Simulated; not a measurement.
# Thermal expansion of diamond

Diamond (C), cubic, space group Fd3̄m (No. 227), with a = 3.560 Å. Computed with r²SCAN phonons from the program in the quasi-harmonic approximation.

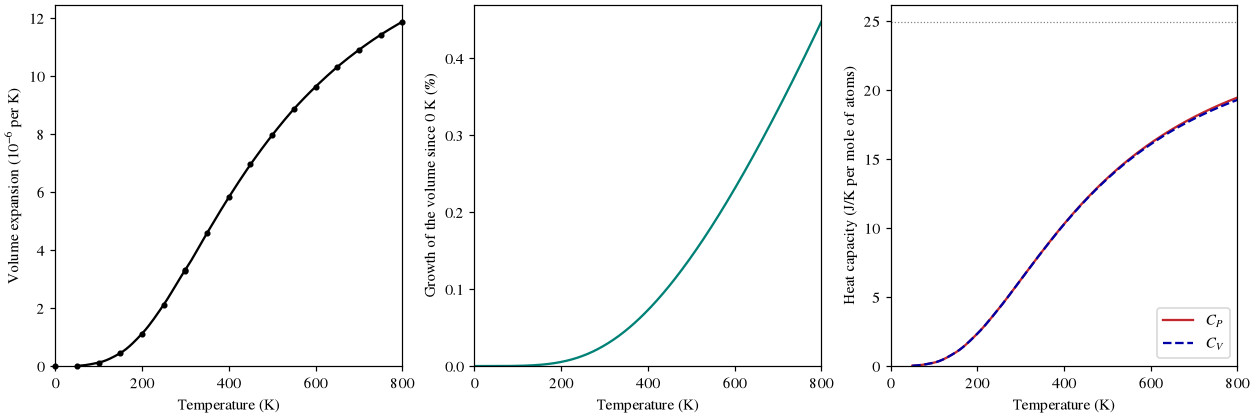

At 300 K the volume grows by 3.3 × 10⁻⁶ per kelvin, which is 1.1 × 10⁻⁶ for a length. From 0 to 800 K the volume grows by 0.45 % in all. At 800 K the heat capacity at constant pressure exceeds that at constant volume by 0.2 J/K per mole of atoms. These are quasi-harmonic values: phonons at several volumes, no other anharmonic effects.

Cost of the run (DFPT phonons and thermal expansion, r2SCAN, C, 2 atoms, k-mesh 12×12×12, cutoff 580 eV, q-mesh 4×4×4): 8 min of wall time on 4 threads of Arm Neoverse V2, shared host.
